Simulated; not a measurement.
# Relaxation around Li on the Si site in SiC

Li on the Si site in SiC, a crystal with space group P6₃mc: charge state −1, in a supercell of 108 atoms. The atoms were relaxed with r²SCAN.

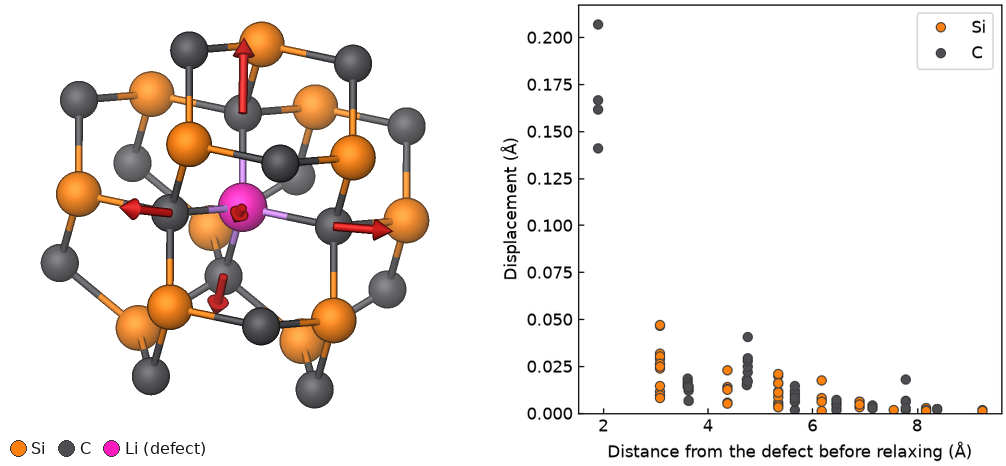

Left: the surroundings of the defect before relaxing, with arrows 7 times as long as the displacements. Right: how far each other atom moves.

The nearest neighbours of the Li atom are four C. Their distance from it grows from 1.89 to 2.06 Å on average. They don't all do so alike: afterwards they lie between 1.97 and 2.11 Å away. The largest displacement of another atom is 0.21 Å; beyond 4.6 Å, half the shortest distance between a defect and its periodic image, no atom moves by more than 0.05 Å.

The run (relaxation of atoms, r2SCAN, LiSi53C54, 108 atoms, charge -1, k-mesh 1×1×1, cutoff 500 eV) took 5.1 min on 4 threads of Arm Neoverse V1, shared host.
